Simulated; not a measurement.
## InSe: single-point calculation

The run: single-point calculation of InSe (C2/m, 4 atoms in the cell). Method and program: DFT PBEsol+D3(BJ), scalar-relativistic, plane waves, PAW, no spin polarisation.

The structure derives from an entry of the Crystallography Open Database. Figures and captions count atoms from 1; the log counts them from 0 in places.

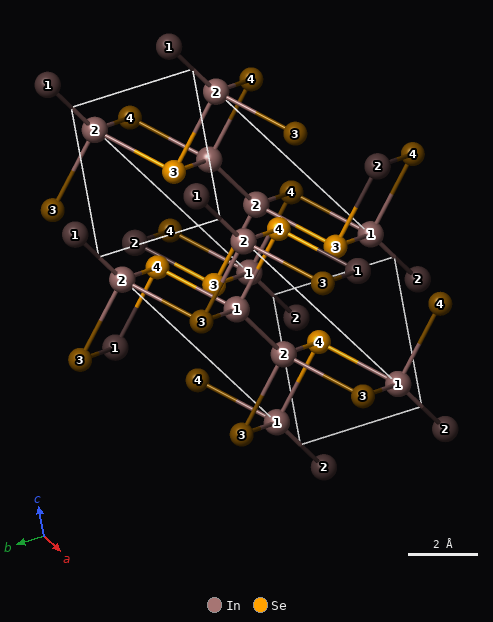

*The structure as given in the input (ball-and-stick view of the cell 2 times as large as that of the calculation, set on its symmetry axes, seen at an oblique angle; neighbours outside the cell are drawn fainter; atoms are numbered from 1 in the order of the input). An atom can appear more than once, as a periodic image.*

Near neighbours in the periodic cell (some may lie outside the picture): In has 1 In at 2.74 Å and 3 Se at 2.58 to 2.78 Å; Se has 3 In at 2.58 to 2.78 Å.

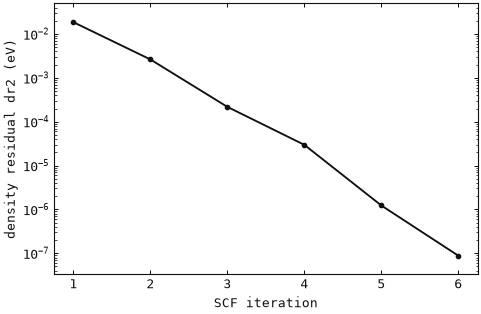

*Convergence of the self-consistent field: density residual dr2 against the SCF iteration.*

The residual falls at every step.

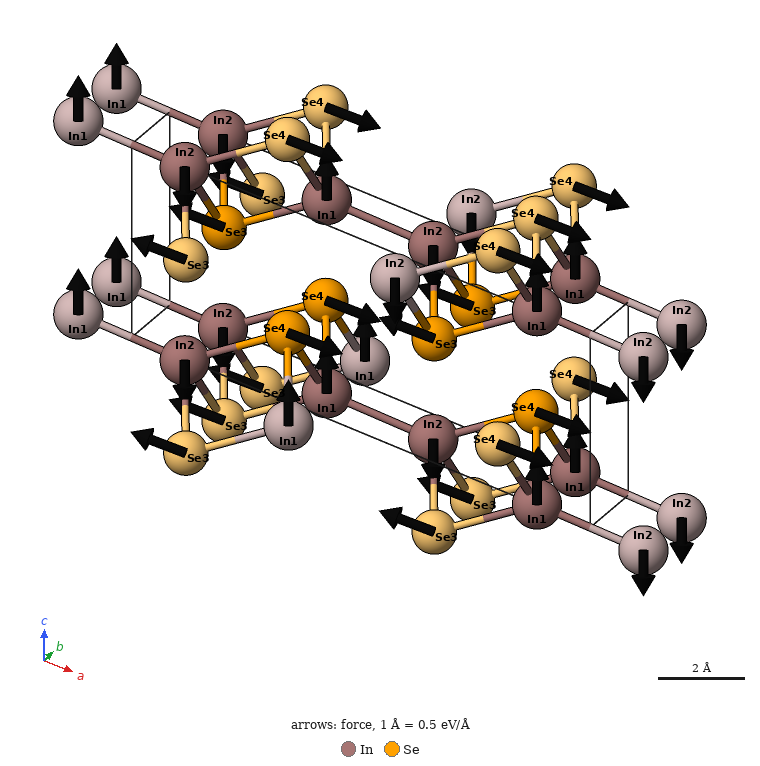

*Forces on the atoms as black arrows (ball-and-stick view of the cell 2 times as large as that of the calculation, set on its symmetry axes, seen slightly off an axis; neighbours outside the cell are drawn fainter; atoms are numbered from 1 in the order of the input).*

The largest act on Se3, Se4 (0.71 eV/Å); In1, In2 (0.55 eV/Å). The geometry is not a stationary point of this energy.

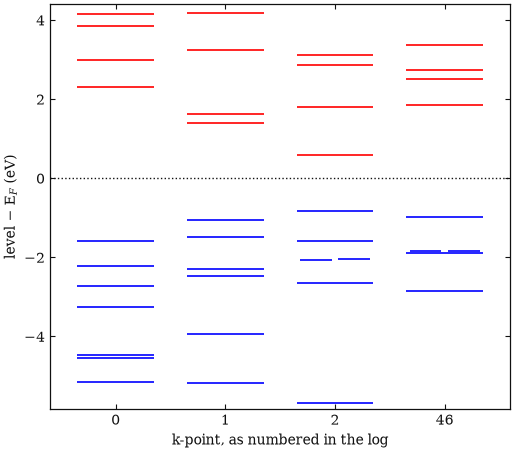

*Kohn–Sham levels near the Fermi level (dotted) at the few k-points that the log prints; levels within 0.02 eV of each other stand side by side.*

Among these points the highest filled and lowest empty levels are 1.42 eV apart; the gap on the full mesh, 1.11 eV, has an edge at a point that isn't printed.

The input and output of the run follow.

Input file:
```yaml
crystal:
  lattice:
    - [5.8679026766, -2.055, 0.0]
    - [5.8679026766, 2.055, 0.0]
    - [-1.5994156962, 0.0, 4.3236564064]
  atoms:
    - { symbol: In, position: [0.884, 0.884, 0.005] }
    - { symbol: In, position: [0.116, 0.116, 0.995] }
    - { symbol: Se, position: [0.66, 0.66, 0.642] }
    - { symbol: Se, position: [0.34, 0.34, 0.358] }
basis:
  ecutwfc: 420
kpoints:
  mp_grid: { grid: [6, 6, 4] }
hamiltonian:
  xc: pbesol
  dispersion: d3bj
scf:
  occupations: { method: gaussian, width: 0.1 }
output:
  forces: true
  stress: true
  eigenvalues: true
```

Launch command:
```bash
dft run input.yaml --threads 1 --pin off --max-ram 2560MiB --backend cpu --events-out ev --progress --plain --runs-dir out
```

Output:
```
Engine: dft, aarch64-unknown-linux-gnu
Pseudopotentials: kind: paw
Pseudopotential: In, paw, valence charge 13, recommended cutoff 420 eV (normal), In.paw
Pseudopotential: Se, paw, valence charge 16, recommended cutoff 420 eV (normal), Se.paw
Functional definition: PBEsol
  exchange = pbesol_x
  correlation = pbesol_c
Crystal: 4 atoms, lattice volume = 104.274 Å³
Basis set: ecut = 420 eV, 2043 PW (Γ), exchange–correlation on 90×90×64 points (8 copies of the dense FFT grid, shifted against one another)
Bands: 35, of which v1, the nominal top of the filled ones, is band 29 counted from 1 (28 counted from 0)
Symmetry: 4 space group operations
Space group: C2/m (ITA 12), of the structure as read, at distance tolerance 4.7e-5 Å
k-points: 47 of 144
Non-local potential: In, projectors of the file, l = 0: 2, l = 1: 2, l = 2: 2, l = 3: 2
Non-local potential: Se, projectors of the file, l = 0: 2, l = 1: 2, l = 2: 3, l = 3: 1
PAW form: soft (Blöchl's): semilocal exchange-correlation on the pseudo side does not see the compensation charge
PAW frozen core: In, regenerated for the run's functional, and the local potential with it (the file was generated under x = pbe(κ = 0.804, μ = 0.2195149727645171), c = pbe(β = 0.06672455060314922))
PAW frozen core: Se, regenerated for the run's functional, and the local potential with it (the file was generated under x = pbe(κ = 0.804, μ = 0.2195149727645171), c = pbe(β = 0.06672455060314922))
PAW one-centre angular grid: In, 590 points (default); XC on 64 Gauss nodes
PAW one-centre angular grid: Se, 590 points (default); XC on 64 Gauss nodes
Initial density: superposition of atomic densities (neutral atoms: chi_scale 0, normalization atom), corrected by the library's trained network
Initial wavefunctions: pseudopotential atomic-orbital guess
Functional: x = pbesol(κ = 0.804, μ = 0.12345679012345678), c = pbesol(β = 0.046)
SCF iter   1: F=—  HF=-21902.317457 eV  |F-HF|=—  |Δ(HF+E_count)|=         —  Δρ=3.62e-3  dr2=1.86e-2  ethr=1.77e-3  ⟨swp⟩=6.7  Hψ=6957  notcnv=0
preconditioner: auto → Resta (q_TF=auto, 2.474 Å⁻¹)  ε∞=3.6  [insulator: Δε(μ)=1.088 eV  Ē_g=13.896 eV  σ=0.100 eV  W_gap=1.00  n_scr=32 (ndim 8)  ℏωp=22.4 eV  f_vac=0.015  D(μ)=0.00/eV (n_scr^D=0)  ε∞_Penn≈3.6]
SCF iter   2: F=—  HF=-21902.310629 eV  |F-HF|=—  |Δ(HF+E_count)|=   6.83e-3  Δρ=1.49e-3  dr2=2.63e-3  ethr=3.21e-5  ⟨swp⟩=2.8  Hψ=3424  notcnv=0
SCF iter   3: F=—  HF=-21902.310107 eV  |F-HF|=—  |Δ(HF+E_count)|=   5.22e-4  Δρ=4.21e-4  dr2=2.18e-4  ethr=4.53e-6  ⟨swp⟩=2.0  Hψ=2455  notcnv=0
automatic band count: iteration 3 solves 34 bands in place of 35: the levels show a gap, and the empty bands left out lie too high to hold charge; the band table lists the bands solved (type scf.n_extra_bands for more)
SCF iter   4: F=—  HF=-21902.310134 eV  |F-HF|=—  |Δ(HF+E_count)|=   2.67e-5  Δρ=1.62e-4  dr2=2.97e-5  ethr=3.76e-7  ⟨swp⟩=2.0  Hψ=1876  notcnv=0
SCF iter   5: F=—  HF=-21902.310142 eV  |F-HF|=—  |Δ(HF+E_count)|=   8.23e-6  Δρ=2.96e-5  dr2=1.23e-6  ethr=5.11e-8  ⟨swp⟩=2.3  Hψ=2220  notcnv=0
SCF iter   6: F=-21902.310143 eV  HF=-21902.310143 eV  |F-HF|=4.53e-8  |Δ(HF+E_count)|=   8.15e-7  Δρ=8.08e-6  dr2=8.81e-8  ethr=1.72e-10  ⟨swp⟩=5.3  Hψ=7316  notcnv=0
SCF 1 converged in 6 iterations: F = -21902.310143 eV  dr2 = 8.81e-8
  greatest PAW one-centre occupation: 1.000 electrons in one spin orbital (limit 2), on the Se atom at site 3 (counted from 0), in its partial waves of l = 2
SCF converged after 6 iterations
Free energy (F): -21902.310143 eV
Harris-Foulkes:  -21902.310143 eV  (|F-HF|=4.53e-8)
Internal energy: -21902.310143 eV  (E = F + TS)
E sigma→0 (E₀):  -21902.310143 eV
Fermi energy:    8.795220 eV
--- Per-component energies (eV) ---
  E_band       = -836.147421
  E_kinetic    = 722.849822
  E_local      = -7316.014959  (includes V_loc(G=0)·N_el)
  E_nonlocal   = -448.326490
  E_hartree    = 3385.304436
  E_xc         = -633.464999
  E_vxc        = -395.713382  (∫ρ·V_xc dr)
  E_paw        = -11903.523877  (= ΣΔE_a)
  E_vpaw       = -169.544198  (= ΣTr[D̂ρ^β])
  E_aug_tail   = -0.001147  (compensation charges beyond the density's cutoff)
  E_ewald      = -5710.327412
  E_disp       = -1.294222  (pairwise vdW)
  E_core_change = 2.488706  (= ΣΔE_core)
  E_smearing   = -0.000000  (= −TS)
  E_closure    = -0.000000  (closes the sum)
  Σ components = -21902.310143   (vs F -21902.310143, Δ=0.00e0)
--- Forces (eV/Å), atoms counted from 1 ---
  atom   1  In    -0.19173966     0.00000000     0.51726842
  atom   2  In     0.19173966    -0.00000000    -0.51726842
  atom   3  Se    -0.70510851     0.00000000    -0.01907746
  atom   4  Se     0.70510851    -0.00000000     0.01907746
  max |Σ_I F_I| component: 1.14e-16 eV/Å
--- Stress (GPa, compression-positive) ---
       -0.207880       0.000000       2.175385
        0.000000      -3.533192       0.000000
        2.175384       0.000000      -2.759382
  P = ⅓ Tr σ = -2.1668 GPa (-21.668 kbar)
--- Band table (eV; the first three rows and the last of 47) ---
  k-point 0: bands = ["-38.8678", "-38.8673", "-38.8571", "-38.8565", "-38.8529", "-38.8524", "-38.8243", "-38.8237", "-38.8218", "-38.8216", "-6.2991", "-6.2562", "-5.9478", "-5.9268", "-5.8833", "-5.8796", "-5.8570", "-5.7847", "-5.7660", "-5.6153", "-5.1155", "-3.1027", "3.6495", "4.2503", "4.3250", "5.5478", "6.0656", "6.5792", "7.2150", "11.1142", "11.7923", "12.6486", "12.9434", "13.5907"]
  k-point 1: bands = ["-38.8678", "-38.8673", "-38.8571", "-38.8566", "-38.8528", "-38.8525", "-38.8242", "-38.8237", "-38.8218", "-38.8216", "-6.3075", "-6.2589", "-5.9497", "-5.9139", "-5.8864", "-5.8827", "-5.8600", "-5.7701", "-5.7649", "-5.6148", "-4.8288", "-3.3904", "2.6579", "3.6135", "4.8555", "6.3153", "6.5125", "7.3139", "7.7362", "10.2029", "10.4325", "12.0472", "12.9700", "14.2756"]
  k-point 2: bands = ["-38.8678", "-38.8673", "-38.8570", "-38.8566", "-38.8527", "-38.8526", "-38.8240", "-38.8239", "-38.8218", "-38.8216", "-6.3123", "-6.2619", "-5.9517", "-5.9053", "-5.8922", "-5.8791", "-5.8636", "-5.7639", "-5.7598", "-5.6128", "-4.2077", "-4.0112", "2.0446", "3.1166", "6.1553", "6.7350", "6.7495", "7.2062", "7.9567", "9.3797", "10.5976", "11.6652", "11.9232", "13.7832"]
  k-point 46: bands = ["-38.8681", "-38.8671", "-38.8572", "-38.8564", "-38.8529", "-38.8525", "-38.8240", "-38.8239", "-38.8218", "-38.8216", "-6.3514", "-6.0565", "-6.0405", "-6.0391", "-5.9152", "-5.8674", "-5.8409", "-5.8343", "-5.6680", "-5.6029", "-4.4366", "-3.6685", "1.8778", "2.8733", "5.9509", "6.9132", "6.9507", "6.9616", "7.8133", "10.6538", "11.2948", "11.5328", "12.1768", "13.2567"]
```

Summary:

- outcome: converged
- space group (tolerance 0.01 Å): C2/m (12)
- electrons treated: 58
- free energy: −21902.3101 eV
- Fermi energy: 8.795 eV
- gap on the k-point mesh: 1.11 eV
- pressure: −2.17 GPa
- largest force (length of the vector): 0.705 eV/Å
- hardware: 1 thread of Arm Neoverse V2, 24 GiB of memory available, shared host
- wall time: 7.8 s
- peak memory: 0.44 GiB
